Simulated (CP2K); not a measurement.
# HCN (hydrogen cyanide): MP2/cc-pVTZ

What is the vertical ionisation energy of HCN (hydrogen cyanide) at MP2/cc-pVTZ? 

The calculation is run with CP2K 2026.2.

3 further runs of the same task are left out: 1 that didn't finish, 2 set aside as unsound or not needed.

**The experiment to reproduce.**

NIST CCCBDB quotes, for the gas: vertical ionisation energy 13.61 eV.

The results are compared with them further down.

## (1) Starting point

HCN has 3 atoms, charge 0, and is taken as a singlet. SMILES: `C#N`. The coordinates come from a PBE0-D4/def2-TZVP relaxation.

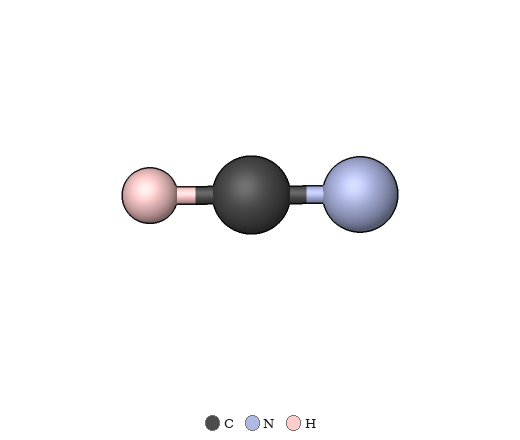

Viewed from a chosen angle; carbon dark grey, nitrogen light blue, hydrogen pink.

## (2) A single-point energy at MP2/cc-pVTZ

mol.inp reads:

```
&global
 project_name mol
 run_type ENERGY
 print_level MEDIUM
&end global

&force_eval
 method Quickstep
 &dft
  basis_set_file_name ./cc_pvtz.basis
  potential_file_name POTENTIAL
  charge 0
  multiplicity 1
  &qs
   method GAPW
   eps_default 1.0E-10
  &end qs
  &mgrid
   cutoff 280
   rel_cutoff 50
   ngrids 4
  &end mgrid
  ! isolated system
  &poisson
   periodic NONE
   poisson_solver MULTIPOLE
  &end poisson
  ! self-consistent field
  &scf
   scf_guess ATOMIC
   eps_scf 1.0E-07
   max_scf 100
   added_mos 3
   &diagonalization
    algorithm STANDARD
   &end diagonalization
   &mixing
    method DIRECT_P_MIXING
    alpha 0.4
   &end mixing
  &end scf
  ! exchange and correlation
  &xc
   &xc_functional NONE
   &end xc_functional
   &hf
    fraction 1
    &screening
     eps_schwarz 1.0E-10
     screen_on_initial_p F
    &end screening
    &interaction_potential
     potential_type COULOMB
    &end interaction_potential
    &memory
     max_memory 1050
    &end memory
   &end hf
   ! correlation from orbitals
   &wf_correlation
    &mp2
     method DIRECT_CANONICAL
    &end mp2
    memory 900
   &end wf_correlation
  &end xc
  ! extra output
  &print
   &moments
    periodic F
    reference COM
    max_moment 1
   &end moments
   &mo ON
    energies T
    occupation_numbers T
    ndigits 6
    &each
     qs_scf 0
    &end each
    add_last NUMERIC
   &end mo
   &lowdin ON
   &end lowdin
   &hirshfeld OFF
   &end hirshfeld
  &end print
 &end dft
 &subsys
  ! box in angstrom
  &cell
   abc [angstrom] 7.5 9.1 7.5
   periodic NONE
  &end cell
  &coord
   C     -0.005600    -0.024400    -0.005600
   N      0.252000     1.061000     0.255200
   H     -0.246400    -1.036600    -0.249500
  &end coord
  &topology
   &center_coordinates
   &end center_coordinates
  &end topology
  &kind C
   basis_set cc-pVTZ
   potential ALL
   lebedev_grid 194
   radial_grid 100
  &end kind
  &kind N
   basis_set cc-pVTZ
   potential ALL
   lebedev_grid 194
   radial_grid 100
  &end kind
  &kind H
   basis_set cc-pVTZ
   potential ALL
   lebedev_grid 194
   radial_grid 100
  &end kind
 &end subsys
&end force_eval
```

Command:

```console
$ OMP_NUM_THREADS=1 cp2k.psmp mol.inp > mol.out
```

Standard output:

```text
CP2K| version string:                                       CP2K version 2026.2
[...]
 GLOBAL| Method name                                                        CP2K
[...]
 GLOBAL| Run type                                                         ENERGY
[...]
 DFT| Spin restricted Kohn-Sham (RKS) calculation                            RKS
 DFT| Multiplicity                                                             1
[...]
 DFT| Charge                                                                   0
[...]
 QS| Method:                                                                GAPW
[...]
 QS| Density cutoff [a.u.]:                                                140.0
[...]
 QS| Relative density cutoff [a.u.]:                                        25.0
[...]
                             - Atoms:                                          3
[...]
                             - Spherical basis functions:                     74
[...]
 Number of electrons:                                                         14
[...]
     1 P_Mix/Diag. 0.40E+00    5.8     0.76176238       -93.1246538897 -9.31E+01
[...]
    17 DIIS/Diag.  0.12E-06    0.2     0.00000006       -92.9090598515 -7.11E-14
  *** SCF run converged in    17 steps ***
[...]
  Overlap energy of the core charge distribution:               0.00003587409607
  Self energy of the core charge distribution:                -78.32279732110520
  Core Hamiltonian energy:                                    -14.60084203634228
  Hartree energy:                                              29.05736279229509
  Exchange-correlation energy:                                  0.00000000000000
  Hartree-Fock Exchange energy:                               -12.05567679338913
[...]
                     Mulliken Population Analysis
 #  Atom  Element  Kind  Atomic population                           Net charge
       1     C        1          6.078610                             -0.078610
       2     N        2          7.122262                             -0.122262
       3     H        3          0.799127                              0.200873
 # Total charge                             14.000000                 -0.000000
[...]
  Dipole moment [Debye]
    X= -0.7402866E+00 Y= -0.3091230E+01 Z= -0.7496283E+00  Total=      3.2658340
[...]
 ENERGY| Total FORCE_EVAL ( QS ) energy [hartree]            -93.280545896000206
[...]
```

Run time: 14 s. Hardware: 1 thread of Intel Xeon Platinum 8375C at 2.90GHz (Ice Lake), shared host; peak memory 0.41 GiB.

## (3) The doublet cation at the same level

calc.inp reads:

```
&GLOBAL
 PROJECT_NAME calc
 RUN_TYPE ENERGY
 PRINT_LEVEL MEDIUM
&END

&FORCE_EVAL
 METHOD QUICKSTEP
 &DFT
  BASIS_SET_FILE_NAME ./cc_pvtz.basis
  POTENTIAL_FILE_NAME POTENTIAL
  CHARGE 1
  MULTIPLICITY 2
  LSD T
  &QS
   METHOD GAPW
   EPS_DEFAULT 1.0E-10
  &END
  &MGRID
   CUTOFF 280
   REL_CUTOFF 50
   NGRIDS 4
  &END
  &POISSON
   PERIODIC NONE
   POISSON_SOLVER MULTIPOLE
  &END
  &SCF
   SCF_GUESS ATOMIC
   EPS_SCF 1.0E-06
   MAX_SCF 40
   &OT
    MINIMIZER DIIS
    PRECONDITIONER FULL_ALL
   &END
   &OUTER_SCF
    EPS_SCF 1.0E-06
    MAX_SCF 10
   &END
  &END
  &XC
   &XC_FUNCTIONAL NONE
   &END
   &HF
    FRACTION 1
    &SCREENING
     EPS_SCHWARZ 1.0E-10
    &END
    &MEMORY
     MAX_MEMORY 1050
    &END
   &END
   &WF_CORRELATION
    &MP2
     METHOD DIRECT_CANONICAL
    &END
    MEMORY 900
   &END
  &END
  &PRINT
   &MOMENTS
    PERIODIC F
    REFERENCE COM
    MAX_MOMENT 1
   &END
   &MO_CUBES
    NLUMO 5
    NHOMO -1
    WRITE_CUBE F
   &END
   &LOWDIN ON
   &END
   &HIRSHFELD OFF
   &END
  &END
 &END
 &SUBSYS
  &CELL
   ABC 7.5 9.1 7.5
   PERIODIC NONE
  &END
  &COORD
   C     -0.005600    -0.024400    -0.005600
   N      0.252000     1.061000     0.255200
   H     -0.246400    -1.036600    -0.249500
  &END
  &TOPOLOGY
   &CENTER_COORDINATES
   &END
  &END
  &KIND C
   BASIS_SET cc-pVTZ
   POTENTIAL ALL
   LEBEDEV_GRID 194
   RADIAL_GRID 100
  &END
  &KIND N
   BASIS_SET cc-pVTZ
   POTENTIAL ALL
   LEBEDEV_GRID 194
   RADIAL_GRID 100
  &END
  &KIND H
   BASIS_SET cc-pVTZ
   POTENTIAL ALL
   LEBEDEV_GRID 194
   RADIAL_GRID 100
  &END
 &END
&END
```

Command:

```console
$ OMP_NUM_THREADS=1 cp2k.psmp -i calc.inp > calc.out 2>&1
```

Standard output, shortened:

```text
CP2K| version string:                                       CP2K version 2026.2
[...]
 GLOBAL| Method name                                                        CP2K
[...]
 GLOBAL| Run type                                                         ENERGY
[...]
 DFT| Spin unrestricted (spin-polarized) Kohn-Sham calculation               UKS
 DFT| Multiplicity                                                             2
[...]
 DFT| Charge                                                                   1
[...]
 QS| Method:                                                                GAPW
[...]
 QS| Density cutoff [a.u.]:                                                140.0
[...]
 QS| Relative density cutoff [a.u.]:                                        25.0
[...]
                             - Atoms:                                          3
[...]
                             - Spherical basis functions:                     74
[...]
 Number of electrons:                                                          7
[...]
     1 OT DIIS     0.15E+00    5.8     0.33662432       -79.2650115635 -7.93E+01
[...]
    24 OT DIIS     0.15E+00    0.3     0.00000093       -92.4674853892 -1.20E-09
  *** SCF run converged in    24 steps ***
[...]
  Overlap energy of the core charge distribution:               0.00003587409607
  Self energy of the core charge distribution:                -78.32279732110520
  Core Hamiltonian energy:                                    -14.87588790284671
  Hartree energy:                                              29.60443050776710
  Exchange-correlation energy:                                  0.00000000000000
  Hartree-Fock Exchange energy:                               -11.80998907977465
[...]
                     Mulliken Population Analysis
 #  Atom  Element  Kind  Atomic population (alpha,beta) Net charge  Spin moment
       1     C        1         2.970683     2.597980     0.431336     0.372703
       2     N        2         3.690986     3.052177     0.256837     0.638808
       3     H        3         0.338331     0.349843     0.311826    -0.011512
 # Total charge and spin        7.000000     6.000000     1.000000     1.000000
[...]
  Dipole moment [Debye]
    X= -0.8500062E+00 Y= -0.3552604E+01 Z= -0.8581000E+00  Total=      3.7523118
[...]
 HOMO - LUMO gap [eV] :   13.148982
[...]
 ENERGY| Total FORCE_EVAL ( QS ) energy [hartree]            -92.763124113383981
[...]
```

It took 42 s on 1 thread of Intel Xeon Platinum 8375C at 2.90GHz (Ice Lake), shared host; peak memory 0.43 GiB.

## (4) Summary of results

Level: MP2/cc-pVTZ.

| quantity | value |
| --- | --- |
| singlet HCN: total energy | -93.28055 Eh |
| singlet HCN: dipole moment (of the density that the program reports) | 3.27 D |
| singlet HCN: HOMO energy (Hartree–Fock orbitals) | -13.53 eV |
| singlet HCN: LUMO energy (Hartree–Fock orbitals) | 3.92 eV |
| singlet HCN: HOMO–LUMO gap (Hartree–Fock orbitals) | 17.45 eV |
| singlet HCN: correlation energy | -371.5 mEh |
| doublet cation: total energy | -92.76312 Eh |
| doublet cation: HOMO energy (Hartree–Fock orbitals) (highest over α and β) | -23.93 eV |
| doublet cation: LUMO energy (Hartree–Fock orbitals) (lowest over α and β) | -10.78 eV |
| doublet cation: correlation energy | -295.6 mEh |
| doublet cation: ⟨S²⟩ of the reference determinant | 0.756 |
| vertical ionisation energy (to the doublet cation) | 14.080 eV |

In words: The vertical ionisation energy comes to 14.08 eV (325 kcal/mol). The measured vertical value is 13.61 eV (NIST CCCBDB): this level is 0.47 eV (3 %) too high.
